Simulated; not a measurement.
# C2H7BN radical: one molecule under many settings

Aim: run C2H7BN radical under a spread of inputs, and see what each costs and gives.

Program: an electronic-structure code, Gaussian basis. Level of theory: the settings change from run to run. These are calculated values, not measurements.

## Step 1: The molecule

The structure was relaxed beforehand with PBE0-D4 in a triple-zeta def2 set.

SMILES `[CH2]B(C)N`, 11 atoms, charge 0, spin multiplicity 2.

Atoms are counted from 1 here; the program's logs count them from 0.

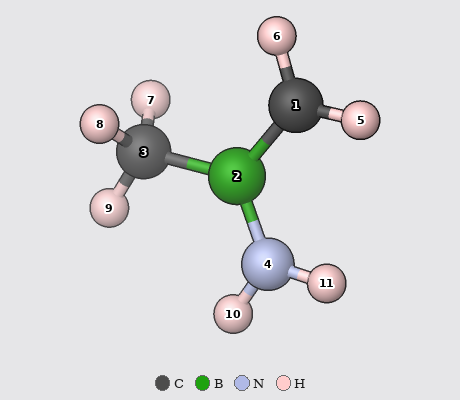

The geometry (carbon dark grey, boron green, nitrogen light blue, hydrogen pink); atoms are numbered from 1 in the order of the file.

Coordinates:

```
C    -0.45380    1.49311   -0.33652
B     0.05025    0.04946   -0.15421
C    -0.20488   -0.75245    1.18090
N     0.75389   -0.55140   -1.21164
H    -0.29214    2.07245   -1.24314
H    -1.00524    2.02526    0.43313
H    -1.27632   -0.81310    1.39908
H     0.24504   -0.23356    2.03416
H     0.18945   -1.77215    1.16858
H     1.11325   -1.48931   -1.16787
H     0.94580   -0.08530   -2.08188
```

## Step 2: wB97X-V/def2-mTZVPP

This run has atoms shaken by 0.08 Å, a grid of angular degree 23.

Input file in.yaml:

```yaml
crystal:
  periodic: [false, false, false]
  atoms:
    - {symbol: C, position_ang: [-0.384689, 1.434950, -0.347594]}
    - {symbol: B, position_ang: [0.057646, 0.017927, -0.143695]}
    - {symbol: C, position_ang: [-0.305748, -0.846937, 1.220942]}
    - {symbol: N, position_ang: [0.722979, -0.546841, -1.234427]}
    - {symbol: H, position_ang: [-0.333994, 2.205820, -1.189617]}
    - {symbol: H, position_ang: [-0.984223, 1.969693, 0.399377]}
    - {symbol: H, position_ang: [-1.268126, -0.804679, 1.368751]}
    - {symbol: H, position_ang: [0.409083, -0.274668, 2.060759]}
    - {symbol: H, position_ang: [0.164353, -1.759012, 1.163284]}
    - {symbol: H, position_ang: [1.168818, -1.448046, -1.167009]}
    - {symbol: H, position_ang: [0.876539, 0.037173, -2.092820]}
basis:
  gaussian: {orbitals: def2-mTZVPP, final_grid: {core_spheres: 8, valence_spheres: 7, degree: 23}}
magnetization: {spin_polarized: true, initial_magnetization: 1}
hamiltonian: {xc: {name: wB97X-V}}
```

The run is started by

```sh
> dft run in.yaml --threads 4 --pin off --events-out ev --progress --plain --max-ram 10444MiB
```

Log:

```text
Functional definition: wB97X-V
  name "wB97X-V"
  cite "Mardirossian & Head-Gordon, Phys. Chem. Chem. Phys. 16, 9904 (2014) doi:10.1039/C3CP54374A"
  cite "Becke, J. Chem. Phys. 107, 8554 (1997) doi:10.1063/1.475007"
  cite "Vydrov & Van Voorhis, J. Chem. Phys. 133, 244103 (2010) doi:10.1063/1.3521275"
  parameter omega = 0.3/bohr
  parameter cx = 0.167
  parameter cx1 = 0.603
  parameter cx2 = 1.194
  parameter css0 = 0.556
  parameter css1 = -0.257
  parameter cos0 = 1.219
  parameter cos1 = -1.850
  parameter b = 6.0
  parameter c = 0.01
  exchange = spin_sum(e_x_unif_sr(omega)*poly(b97_u_x, 1 - cx, cx1, cx2)) + cx*exact_x_sr(omega) + exact_x_lr(omega)
  correlation = spin_sum(e_c_pw_same_spin*poly(b97_u_same, css0, css1))
      + integral(e_c_pw_opposite_spin*poly(b97_u_opposite, cos0, cos1)) + vv10(b, c)
1102 factors; their error is unknown
252 factors; integrals over basis functions are off by at most 8.8e-6 eV
mean field evaluation 1: about -4348.3941 eV, gradient 3.5e1 eV
mean field evaluation 2: about -4350.7628 eV, gradient 2.7e1 eV
mean field evaluation 4: about -4353.6841 eV, gradient 1.3e0 eV
mean field evaluation 8: about -4353.6941 eV, gradient 5.0e-2 eV
mean field evaluation 16: about -4353.6844 eV, gradient 1.4e-4 eV
mean field -4353.68435347 eV, -159.9949489569 hartree, gradient 4.3e-5 eV, S^2 0.754890; 0 other end points of the search recorded, 0 dependent functions left out
reference -4353.68435195 eV, -159.9949489007 hartree; 16, 15 occupied and 100, 101 virtual orbitals, 1102 factors
Total energy: -4353.68435195 eV, -159.9949489007 hartree
```

Run time: 2.7 s. Hardware: 4 threads of Arm Neoverse V1, shared host.

⟨S²⟩ 0.755.

## Step 3: HSE06/aug-pcseg-2

This run has multiplicity 4, atoms shaken by 0.03 Å, D3(BJ) with three-body dispersion.

Input file in.yaml:

```yaml
crystal:
  periodic: [false, false, false]
  atoms:
    - {symbol: C, position_ang: [-0.447357, 1.484372, -0.336085]}
    - {symbol: B, position_ang: [0.074370, -0.002674, -0.202875]}
    - {symbol: C, position_ang: [-0.195633, -0.743314, 1.194590]}
    - {symbol: N, position_ang: [0.757065, -0.563660, -1.243612]}
    - {symbol: H, position_ang: [-0.310815, 2.020595, -1.223731]}
    - {symbol: H, position_ang: [-1.051610, 2.090379, 0.425224]}
    - {symbol: H, position_ang: [-1.256940, -0.771760, 1.341133]}
    - {symbol: H, position_ang: [0.210285, -0.201015, 2.015267]}
    - {symbol: H, position_ang: [0.213189, -1.782181, 1.196456]}
    - {symbol: H, position_ang: [1.113687, -1.505301, -1.127528]}
    - {symbol: H, position_ang: [0.905169, -0.127420, -2.125742]}
basis:
  gaussian: {orbitals: aug-pcseg-2}
magnetization: {spin_polarized: true, initial_magnetization: 3}
hamiltonian: {xc: {name: HSE06}, dispersion: d3bjatm}
output: {forces: true}
```

Same command.

Log:

```text
Functional definition: HSE06
  name "HSE06"
  cite "Heyd, Scuseria & Ernzerhof, J. Chem. Phys. 118, 8207 (2003) doi:10.1063/1.1564060"
  cite "Krukau, Vydrov, Izmaylov & Scuseria, J. Chem. Phys. 125, 224106 (2006) doi:10.1063/1.2404663"
  cite "Heyd & Scuseria, J. Chem. Phys. 120, 7274 (2004) doi:10.1063/1.1668634"
  cite "Ernzerhof & Perdew, J. Chem. Phys. 109, 3313 (1998) doi:10.1063/1.476928"
  cite "Perdew, Burke & Ernzerhof, Phys. Rev. Lett. 77, 3865 (1996) doi:10.1103/PhysRevLett.77.3865"
  parent pbe
  parameter a = 0.25
  parameter omega = 0.11/bohr
  # The whole range is PBE's own exchange, as in plane waves. The composition of these papers is wPBEh.
  exchange = pbe_x - a*pbe_x_sr(omega) + a*exact_x_sr(omega)
  correlation = pbe_c
1217 factors; their error is unknown
181 factors; integrals over basis functions are off by at most 2.0e-6 eV
mean field evaluation 1: about -4329.4632 eV, gradient 5.2e1 eV
mean field evaluation 2: about -4300.5696 eV, gradient 8.2e1 eV
mean field evaluation 4: about -4338.4389 eV, gradient 2.9e1 eV
mean field evaluation 8: about -4343.6290 eV, gradient 7.7e-1 eV
mean field evaluation 16: about -4343.6250 eV, gradient 1.9e-2 eV
mean field evaluation 32: about -4343.6250 eV, gradient 1.7e-5 eV
mean field evaluation 64: about -4343.5676 eV, gradient 2.5e0 eV
mean field -4343.62498841 eV, -159.6252741091 hartree, gradient 1.7e-5 eV, S^2 3.756924; 8 other end points of the search recorded, 0 dependent functions left out
the calculation of the forces begins
reference -4343.62506965 eV, -159.6252770947 hartree; 17, 14 occupied and 328, 331 virtual orbitals, 1217 factors
Total energy: -4343.73696112 eV, -159.6293890306 hartree
Atom 0 at    -0.447357     1.484372    -0.336085 Å, force    -0.631600    -0.715300     1.883712 eV/Å
Atom 1 at     0.074370    -0.002674    -0.202875 Å, force    -4.011057     4.198152     6.314106 eV/Å
Atom 2 at    -0.195633    -0.743314     1.194590 Å, force     1.154599    -1.305355    -2.611247 eV/Å
Atom 3 at     0.757065    -0.563660    -1.243612 Å, force     1.780711    -2.362125    -2.165262 eV/Å
Atom 4 at    -0.310815     2.020595    -1.223731 Å, force     0.256991     0.826427    -1.399372 eV/Å
Atom 5 at    -1.051610     2.090379     0.425224 Å, force     0.979636    -1.283950    -0.856196 eV/Å
Atom 6 at    -1.256940    -0.771760     1.341133 Å, force    -0.920414    -0.088671     0.230126 eV/Å
Atom 7 at     0.210285    -0.201015     2.015267 Å, force     0.447987     0.718854     0.800061 eV/Å
Atom 8 at     0.213189    -1.782181     1.196456 Å, force    -0.398878     0.689163     0.183915 eV/Å
Atom 9 at     1.113687    -1.505301    -1.127528 Å, force     0.921256    -1.535110    -0.225494 eV/Å
Atom 10 at     0.905169    -0.127420    -2.125742 Å, force     0.420769     0.857916    -2.154349 eV/Å
Dipole moment:    -0.442827     0.426258     0.666107 e Å
```

Run time: 44 s. Hardware: 4 threads of Arm Neoverse V1, shared host; peak memory 2 GiB.

Largest force 8.578 eV/Å, dipole 4.35 D, ⟨S²⟩ 3.757.

## Step 4: CAM-B3LYP/cc-pVDZ

This run has atoms shaken by 0.03 Å, the search for lower states set to full.

Input file in.yaml:

```yaml
crystal:
  periodic: [false, false, false]
  atoms:
    - {symbol: C, position_ang: [-0.431300, 1.554521, -0.321266]}
    - {symbol: B, position_ang: [0.042553, 0.075771, -0.133911]}
    - {symbol: C, position_ang: [-0.212677, -0.758638, 1.196199]}
    - {symbol: N, position_ang: [0.741897, -0.511121, -1.178757]}
    - {symbol: H, position_ang: [-0.256262, 2.096496, -1.200288]}
    - {symbol: H, position_ang: [-0.980199, 1.981755, 0.455347]}
    - {symbol: H, position_ang: [-1.318952, -0.805569, 1.349052]}
    - {symbol: H, position_ang: [0.245539, -0.209172, 2.035134]}
    - {symbol: H, position_ang: [0.132270, -1.789866, 1.160806]}
    - {symbol: H, position_ang: [1.050713, -1.423818, -1.141983]}
    - {symbol: H, position_ang: [0.937750, -0.058760, -2.069890]}
basis:
  gaussian: {orbitals: cc-pVDZ}
magnetization: {spin_polarized: true, initial_magnetization: 1}
hamiltonian: {xc: {name: CAM-B3LYP}}
scf: {lower_state_search: full}
```

Launched as before.

Log, cut to the lines that bear on the results:

```text
Functional definition: CAM-B3LYP
  name "CAM-B3LYP"
  cite "Yanai, Tew & Handy, Chem. Phys. Lett. 393, 51 (2004) doi:10.1016/j.cplett.2004.06.011"
  cite "Iikura, Tsuneda, Yanai & Hirao, J. Chem. Phys. 115, 3540 (2001) doi:10.1063/1.1383587"
  cite "Becke, Phys. Rev. A 38, 3098 (1988) doi:10.1103/PhysRevA.38.3098"
  cite "Lee, Yang & Parr, Phys. Rev. B 37, 785 (1988) doi:10.1103/PhysRevB.37.785"
  cite "Vosko, Wilk & Nusair, Can. J. Phys. 58, 1200 (1980) doi:10.1139/p80-159"
[...]
  # Exact exchange under (alpha + beta erf(omega r))/r, Becke's under what is left of 1/r.
[...]
1118 factors; their error is unknown
315 factors; integrals over basis functions are off by at most 9.3e-6 eV
[...]
mean field -4351.98946532 eV, -159.9326629661 hartree, gradient 6.2e-5 eV, S^2 0.754442; 3 other end points of the search recorded, 0 dependent functions left out
reference -4351.98957588 eV, -159.9326670293 hartree; 16, 15 occupied and 75, 76 virtual orbitals, 1118 factors
Total energy: -4351.98957588 eV, -159.9326670293 hartree
```

It took 3.3 s on 4 threads of Arm Neoverse V1, shared host.

⟨S²⟩ 0.754.

## Step 5: r2SCANh/pcseg-2

Set apart from the defaults: charge +1, multiplicity 1, density fitting with cc-pVTZ-jkfit.

Input file in.yaml:

```yaml
crystal:
  periodic: [false, false, false]
  atoms:
    - {symbol: C, position_ang: [-0.453801, 1.493111, -0.336522]}
    - {symbol: B, position_ang: [0.050252, 0.049457, -0.154214]}
    - {symbol: C, position_ang: [-0.204881, -0.752454, 1.180904]}
    - {symbol: N, position_ang: [0.753890, -0.551404, -1.211637]}
    - {symbol: H, position_ang: [-0.292145, 2.072453, -1.243136]}
    - {symbol: H, position_ang: [-1.005235, 2.025257, 0.433130]}
    - {symbol: H, position_ang: [-1.276322, -0.813099, 1.399078]}
    - {symbol: H, position_ang: [0.245044, -0.233555, 2.034162]}
    - {symbol: H, position_ang: [0.189450, -1.772153, 1.168578]}
    - {symbol: H, position_ang: [1.113245, -1.489314, -1.167866]}
    - {symbol: H, position_ang: [0.945801, -0.085299, -2.081876]}
basis:
  gaussian: {orbitals: pcseg-2, fitting: {mean_field: cc-pVTZ-jkfit}}
total_charge: 1
hamiltonian: {xc: {name: r2SCANh}}
output: {forces: true}
```

Same command.

Log, cut to the lines that bear on the results:

```text
Functional definition: r2SCANh
  name "r2SCANh"
  cite "Bursch, Neugebauer, Ehlert & Grimme, J. Chem. Phys. 156, 134105 (2022) doi:10.1063/5.0086040"
  cite "Furness, Kaplan, Ning, Perdew & Sun, J. Phys. Chem. Lett. 11, 8208 (2020) doi:10.1021/acs.jpclett.0c02405"
  cite "Furness, Kaplan, Ning, Perdew & Sun, J. Phys. Chem. Lett. 11, 9248 (2020) doi:10.1021/acs.jpclett.0c03077"
  parent r2scan
[...]
526 factors; integrals over basis functions are off by at most 7.8e-1 eV
[...]
mean field -4344.64892751 eV, -159.6629031772 hartree, gradient 3.5e-5 eV, S^2 0.000000; 0 other end points of the search recorded, 0 dependent functions left out
[...]
reference -4344.64894002 eV, -159.6629036369 hartree; 15, 15 occupied and 203, 203 virtual orbitals, 526 factors
Total energy: -4344.64894002 eV, -159.6629036369 hartree
Atom 0 at    -0.453801     1.493111    -0.336522 Å, force     0.000168     0.567953    -0.521730 eV/Å
Atom 1 at     0.050252     0.049457    -0.154214 Å, force     0.411898    -2.127107     1.037562 eV/Å
Atom 2 at    -0.204881    -0.752454     1.180904 Å, force     0.029031     0.340535    -0.416593 eV/Å
Atom 3 at     0.753890    -0.551404    -1.211637 Å, force    -0.489497     1.136969     0.068106 eV/Å
Atom 4 at    -0.292145     2.072453    -1.243136 Å, force    -0.028135     0.087310    -0.019881 eV/Å
Atom 5 at    -1.005235     2.025257     0.433130 Å, force    -0.021776    -0.000577     0.051456 eV/Å
Atom 6 at    -1.276322    -0.813099     1.399078 Å, force     0.046689     0.028784     0.055690 eV/Å
Atom 7 at     0.245044    -0.233555     2.034162 Å, force    -0.075180    -0.014471     0.006489 eV/Å
Atom 8 at     0.189450    -1.772153     1.168578 Å, force    -0.055936     0.207712    -0.048486 eV/Å
Atom 9 at     1.113245    -1.489314    -1.167866 Å, force     0.058099    -0.204548     0.054433 eV/Å
Atom 10 at     0.945801    -0.085299    -2.081876 Å, force     0.124639    -0.022560    -0.267044 eV/Å
Dipole moment:    -0.013705     0.579516    -0.504493 e Å
```

Wall time 3.1 s (4 threads of Arm Neoverse V1, shared host).

Largest force 2.402 eV/Å.

[end of part 1 of 2]
